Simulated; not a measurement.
**Geometry relaxation, with input and output: Ta (part 1 of 2)**

The run: geometry relaxation of Ta (Im-3m, 1 atom in the cell). Method and program: DFT, LDA, plane waves, PAW, no spin polarisation.

The structure derives from an entry of the Crystallography Open Database. Some settings of this run were made unusual or wrong on purpose. Figures and captions count atoms from 1; the log counts them from 0 in places.

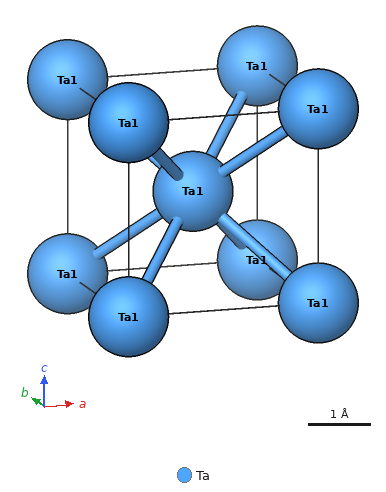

**Figure 1.** The input geometry (ball-and-stick view of the cell 2 times as large as that of the calculation, set on its symmetry axes, seen slightly off an axis; atoms are numbered from 1 in the order of the input). Near neighbours in the crystal (not all of them lie inside the picture): Ta has 8 Ta at 2.81 Å.

## Input file
```yaml
crystal:
  lattice:
    - [-1.6232058263, 1.6232058263, 1.6232058263]
    - [1.6232058263, -1.6232058263, 1.6232058263]
    - [1.6232058263, 1.6232058263, -1.6232058263]
  atoms:
    - { symbol: Ta, position: [0.0, 0.0, 0.0] }
basis:
  ecutwfc: 420
kpoints:
  mp_grid: { grid: [1, 1, 1] }
hamiltonian:
  xc: lda
scf:
  occupations: { method: gaussian, width: 0.1 }
  max_iter: 80
output:
  forces: true
  eigenvalues: true
  stress: true
relax:
  adjacent_minimum: "off"
  f_tol: 0.005
  max_steps: 80
  cell: { stress_tol: 0.05 }
```

Launched with:
```bash
dft run input.yaml --threads 1 --pin off --max-ram 3072MiB --backend cpu --events-out ev --progress --plain --runs-dir out
```

## What the program printed
```
The last accepted step is kept in [file] (removed where the run ends without a failure and the disk answers)
Engine: dft, aarch64-unknown-linux-gnu
Pseudopotentials: kind: paw
Pseudopotential: Ta, paw, valence charge 13, recommended cutoff 420 eV (normal), Ta.paw
Functional definition: SPW92
  exchange = slater_x
  correlation = pw_c
Crystal: 1 atoms, lattice volume = 17.107 Å³
Basis set: ecut = 420 eV, 321 PW (Γ)
Bands: 11, of which v1, the nominal top of the filled ones, is band 7 counted from 1 (6 counted from 0)
Symmetry: 48 space group operations
Space group: Im-3m (ITA 229), of the structure as read, at distance tolerance 2.6e-5 Å
k-points: 1
Non-local potential: Ta, projectors of the file, l = 0: 3, l = 1: 2, l = 2: 2, l = 3: 1
PAW form: soft (Blöchl's): semilocal exchange-correlation on the pseudo side does not see the compensation charge
PAW frozen core: Ta, regenerated for the run's functional, and the local potential with it (the file was generated under x = pbe(κ = 0.804, μ = 0.2195149727645171), c = pbe(β = 0.06672455060314922))
PAW one-centre angular grid: Ta, 590 points (default); XC on 64 Gauss nodes
Initial density: superposition of atomic densities (neutral atoms: chi_scale 0, normalization atom), corrected by the library's trained network
Initial wavefunctions: pseudopotential atomic-orbital guess
Functional: x = slater, c = lda
SCF iter   1: F=—  HF=-9682.563511 eV  |F-HF|=—  |Δ(HF+E_count)|=         —  Δρ=1.04e-1  dr2=1.24e0  ethr=1.77e-3  ⟨swp⟩=5.0  Hψ=57  notcnv=0
preconditioner: auto → none  [metal: Δε(μ)=0.000 eV  Ē_g=8.192 eV  σ=0.100 eV  W_gap=0.00  n_scr=0 (ndim 8)  ℏωp=20.1 eV  f_vac=0.000  D(μ)=33.85/eV (n_scr^D=1960)]
SCF iter   2: F=—  HF=-9682.068684 eV  |F-HF|=—  |Δ(HF+E_count)|=   4.95e-1  Δρ=4.75e-2  dr2=2.19e-1  ethr=1.77e-3  ⟨swp⟩=3.0  Hψ=30  notcnv=0
SCF iter   3: F=—  HF=-9681.992928 eV  |F-HF|=—  |Δ(HF+E_count)|=   7.58e-2  Δρ=4.75e-3  dr2=1.95e-3  ethr=1.69e-3  ⟨swp⟩=3.0  Hψ=18  notcnv=0
SCF iter   4: F=—  HF=-9681.992301 eV  |F-HF|=—  |Δ(HF+E_count)|=   6.26e-4  Δρ=4.04e-4  dr2=1.21e-5  ethr=1.50e-5  ⟨swp⟩=2.0  Hψ=14  notcnv=0
SCF iter   5: F=—  HF=-9681.992280 eV  |F-HF|=—  |Δ(HF+E_count)|=   2.15e-5  Δρ=6.24e-5  dr2=4.81e-7  ethr=9.31e-8  ⟨swp⟩=2.0  Hψ=19  notcnv=0
SCF iter   6: F=-9681.992280 eV  HF=-9681.992280 eV  |F-HF|=1.30e-8  |Δ(HF+E_count)|=   2.47e-7  Δρ=1.16e-5  dr2=1.59e-8  ethr=7.69e-10  ⟨swp⟩=5.0  Hψ=63  notcnv=0
SCF 1 converged in 6 iterations: F = -9681.992280 eV  dr2 = 1.59e-8
  greatest PAW one-centre occupation: 1.003 electrons in one spin orbital (limit 2), on the Ta atom at site 0 (counted from 0), in its partial waves of l = 1
relax step   1: F+E_penalty+E_count = -9681.99227959 eV  Δ(F+E_penalty+E_count) = +0.000e0 eV  max|allowed force component| = 0.000e0 eV/Å  Δτ_max = 0.0000 Å  P = +124.256 GPa  Ω = 17.107 Å³  (6 SCF iters, dr2 threshold 1.00e-7 eV, accepted)
Crystal: 1 atoms, lattice volume = 19.733 Å³
Basis set: ecut = 420 eV, 381 PW (Γ)
Initial density: handed on by an earlier stage of this run
Initial wavefunctions: those handed on with the density
iter 1 solved again at ethr=3.58e-4 eV; its pass at ethr=3.10e-3 eV (dr2=4.65e-2 eV) is discarded
SCF iter   1: F=—  HF=-9683.367078 eV  |F-HF|=—  |Δ(HF+E_count)|=         —  Δρ=1.63e-2  dr2=4.57e-2  ethr=3.58e-4  ⟨swp⟩=1.0  Hψ=76  notcnv=0
preconditioner: auto → none  [metal: Δε(μ)=0.000 eV  Ē_g=7.549 eV  σ=0.100 eV  W_gap=0.00  n_scr=0 (ndim 8)  ℏωp=18.7 eV  f_vac=0.000  D(μ)=33.85/eV (n_scr^D=1864)]
SCF iter   2: F=—  HF=-9683.350112 eV  |F-HF|=—  |Δ(HF+E_count)|=   1.70e-2  Δρ=7.21e-3  dr2=7.20e-3  ethr=3.52e-4  ⟨swp⟩=3.0  Hψ=20  notcnv=0
SCF iter   3: F=—  HF=-9683.348335 eV  |F-HF|=—  |Δ(HF+E_count)|=   1.78e-3  Δρ=1.14e-3  dr2=1.49e-4  ethr=5.54e-5  ⟨swp⟩=2.0  Hψ=14  notcnv=0
SCF iter   4: F=—  HF=-9683.348319 eV  |F-HF|=—  |Δ(HF+E_count)|=   1.56e-5  Δρ=4.67e-5  dr2=1.05e-7  ethr=1.14e-6  ⟨swp⟩=1.0  Hψ=11  notcnv=0
SCF iter   5: F=—  HF=-9683.348326 eV  |F-HF|=—  |Δ(HF+E_count)|=   6.11e-6  Δρ=9.24e-6  dr2=6.63e-9  ethr=7.69e-10  ⟨swp⟩=5.0  Hψ=60  notcnv=0
SCF iter   6: F=-9683.348325 eV  HF=-9683.348325 eV  |F-HF|=5.82e-11  |Δ(HF+E_count)|=   2.27e-9  Δρ=8.47e-7  dr2=9.11e-11  ethr=5.10e-11  ⟨swp⟩=2.0  Hψ=34  notcnv=0
SCF 2 converged in 6 iterations: F = -9683.348325 eV  dr2 = 9.11e-11
  greatest PAW one-centre occupation: 1.000 electrons in one spin orbital (limit 2), on the Ta atom at site 0 (counted from 0), in its partial waves of l = 0
relax step   2: F+E_penalty+E_count = -9683.34832550 eV  Δ(F+E_penalty+E_count) = -1.356e0 eV  max|allowed force component| = 0.000e0 eV/Å  Δτ_max = 0.0000 Å  P = +49.621 GPa  Ω = 19.733 Å³  energy of the carried Pulay correction = -3.141e-4 eV  (6 SCF iters, dr2 threshold 1.00e-7 eV, accepted)
Crystal: 1 atoms, lattice volume = 21.968 Å³
Basis set: ecut = 420 eV, 429 PW (Γ)
iter 1 solved again at ethr=1.68e-4 eV; its pass at ethr=3.10e-3 eV (dr2=2.18e-2 eV) is discarded
SCF iter   1: F=—  HF=-9683.786505 eV  |F-HF|=—  |Δ(HF+E_count)|=         —  Δρ=1.06e-2  dr2=2.14e-2  ethr=1.68e-4  ⟨swp⟩=1.0  Hψ=74  notcnv=0
preconditioner: auto → none  [metal: Δε(μ)=0.000 eV  Ē_g=7.711 eV  σ=0.100 eV  W_gap=0.00  n_scr=0 (ndim 8)  ℏωp=17.7 eV  f_vac=0.000  D(μ)=33.85/eV (n_scr^D=1720)]
SCF iter   2: F=—  HF=-9683.779881 eV  |F-HF|=—  |Δ(HF+E_count)|=   6.62e-3  Δρ=4.85e-3  dr2=3.66e-3  ethr=1.65e-4  ⟨swp⟩=2.0  Hψ=14  notcnv=0
SCF iter   3: F=—  HF=-9683.779192 eV  |F-HF|=—  |Δ(HF+E_count)|=   6.89e-4  Δρ=6.83e-4  dr2=6.38e-5  ethr=2.82e-5  ⟨swp⟩=2.0  Hψ=15  notcnv=0
SCF iter   4: F=—  HF=-9683.779193 eV  |F-HF|=—  |Δ(HF+E_count)|=   1.69e-6  Δρ=3.50e-5  dr2=6.98e-8  ethr=7.69e-10  ⟨swp⟩=4.0  Hψ=66  notcnv=0
SCF iter   5: F=-9683.779193 eV  HF=-9683.779193 eV  |F-HF|=3.64e-12  |Δ(HF+E_count)|=   2.77e-9  Δρ=1.46e-6  dr2=2.04e-10  ethr=5.37e-10  ⟨swp⟩=2.0  Hψ=34  notcnv=0
SCF 3 converged in 5 iterations: F = -9683.779193 eV  dr2 = 2.04e-10
relax step   3: F+E_penalty+E_count = -9683.77919346 eV  Δ(F+E_penalty+E_count) = -4.309e-1 eV  max|allowed force component| = 0.000e0 eV/Å  Δτ_max = 0.0000 Å  P = +15.301 GPa  Ω = 21.968 Å³  energy of the carried Pulay correction = -5.484e-4 eV  (5 SCF iters, dr2 threshold 1.00e-7 eV, accepted)
Crystal: 1 atoms, lattice volume = 24.098 Å³
Basis set: ecut = 420 eV, 459 PW (Γ)
iter 1 solved again at ethr=1.09e-4 eV; its pass at ethr=3.10e-3 eV (dr2=1.42e-2 eV) is discarded
SCF iter   1: F=—  HF=-9683.847273 eV  |F-HF|=—  |Δ(HF+E_count)|=         —  Δρ=8.13e-3  dr2=1.40e-2  ethr=1.09e-4  ⟨swp⟩=1.0  Hψ=75  notcnv=0
preconditioner: auto → Kerker (q_TF=auto, 2.462 Å⁻¹)  [metal: Δε(μ)=0.000 eV  Ē_g=7.326 eV  σ=0.100 eV  W_gap=0.00  n_scr=12 (ndim 8)  ℏωp=16.9 eV  f_vac=0.000  D(μ)=33.85/eV (n_scr^D=1600)]
SCF iter   2: F=—  HF=-9683.844715 eV  |F-HF|=—  |Δ(HF+E_count)|=   2.56e-3  Δρ=5.24e-3  dr2=6.04e-3  ethr=1.08e-4  ⟨swp⟩=1.0  Hψ=11  notcnv=0
SCF iter   3: F=—  HF=-9683.843242 eV  |F-HF|=—  |Δ(HF+E_count)|=   1.47e-3  Δρ=7.22e-4  dr2=1.11e-4  ethr=4.64e-5  ⟨swp⟩=2.0  Hψ=14  notcnv=0
SCF iter   4: F=—  HF=-9683.843234 eV  |F-HF|=—  |Δ(HF+E_count)|=   7.79e-6  Δρ=1.31e-4  dr2=1.67e-6  ethr=8.53e-7  ⟨swp⟩=2.0  Hψ=15  notcnv=0
SCF iter   5: F=—  HF=-9683.843245 eV  |F-HF|=—  |Δ(HF+E_count)|=   1.09e-5  Δρ=1.14e-5  dr2=1.93e-8  ethr=7.69e-10  ⟨swp⟩=5.0  Hψ=63  notcnv=0
SCF iter   6: F=-9683.843245 eV  HF=-9683.843245 eV  |F-HF|=8.37e-11  |Δ(HF+E_count)|=   1.87e-9  Δρ=1.89e-6  dr2=4.76e-10  ethr=1.48e-10  ⟨swp⟩=2.0  Hψ=33  notcnv=0
SCF 4 converged in 6 iterations: F = -9683.843245 eV  dr2 = 4.76e-10
relax step   4: F+E_penalty+E_count = -9683.84324471 eV  Δ(F+E_penalty+E_count) = -6.405e-2 eV  max|allowed force component| = 0.000e0 eV/Å  Δτ_max = 0.0000 Å  P = -4.015 GPa  Ω = 24.098 Å³  energy of the carried Pulay correction = -7.486e-4 eV  (6 SCF iters, dr2 threshold 1.00e-7 eV, accepted)
Crystal: 1 atoms, lattice volume = 23.552 Å³
iter 1 solved again at ethr=5.76e-6 eV; its pass at ethr=3.10e-3 eV (dr2=7.49e-4 eV) is discarded
SCF iter   1: F=—  HF=-9683.850418 eV  |F-HF|=—  |Δ(HF+E_count)|=         —  Δρ=1.94e-3  dr2=7.47e-4  ethr=5.76e-6  ⟨swp⟩=2.0  Hψ=71  notcnv=0
preconditioner: auto → Kerker (q_TF=auto, 2.471 Å⁻¹)  [metal: Δε(μ)=0.000 eV  Ē_g=6.882 eV  σ=0.100 eV  W_gap=0.00  n_scr=12 (ndim 8)  ℏωp=17.1 eV  f_vac=0.000  D(μ)=33.85/eV (n_scr^D=1600)]
SCF iter   2: F=—  HF=-9683.850275 eV  |F-HF|=—  |Δ(HF+E_count)|=   1.43e-4  Δρ=1.24e-3  dr2=3.19e-4  ethr=5.75e-6  ⟨swp⟩=1.0  Hψ=11  notcnv=0
SCF iter   3: F=—  HF=-9683.850192 eV  |F-HF|=—  |Δ(HF+E_count)|=   8.28e-5  Δρ=1.68e-4  dr2=6.12e-6  ethr=2.45e-6  ⟨swp⟩=2.0  Hψ=14  notcnv=0
SCF iter   4: F=—  HF=-9683.850201 eV  |F-HF|=—  |Δ(HF+E_count)|=   9.00e-6  Δρ=3.55e-5  dr2=1.45e-7  ethr=4.71e-8  ⟨swp⟩=2.0  Hψ=15  notcnv=0
SCF iter   5: F=-9683.850202 eV  HF=-9683.850202 eV  |F-HF|=4.73e-11  |Δ(HF+E_count)|=   4.51e-8  Δρ=3.42e-6  dr2=1.13e-9  ethr=7.69e-10  ⟨swp⟩=3.0  Hψ=31  notcnv=0
SCF 5 converged in 5 iterations: F = -9683.850202 eV  dr2 = 1.13e-9
relax step   5: F+E_penalty+E_count = -9683.85020154 eV  Δ(F+E_penalty+E_count) = -6.957e-3 eV  max|allowed force component| = 0.000e0 eV/Å  Δτ_max = 0.0000 Å  P = +0.046 GPa  Ω = 23.552 Å³  energy of the carried Pulay correction = -6.993e-4 eV  (5 SCF iters, dr2 threshold 1.00e-7 eV, accepted)
Initial wavefunctions: pseudopotential atomic-orbital guess (no wavefunctions were taken with the density)
iter 1 solved again at ethr=2.08e-7 eV; its pass at ethr=3.10e-3 eV (dr2=2.71e-5 eV) is discarded
```

Time and hardware: the run behind this took 1.4 s (wall time) on one thread of Arm Neoverse V1, with a peak memory of 0.24 GiB. The host was shared, so the time is rough. The program was a development build.
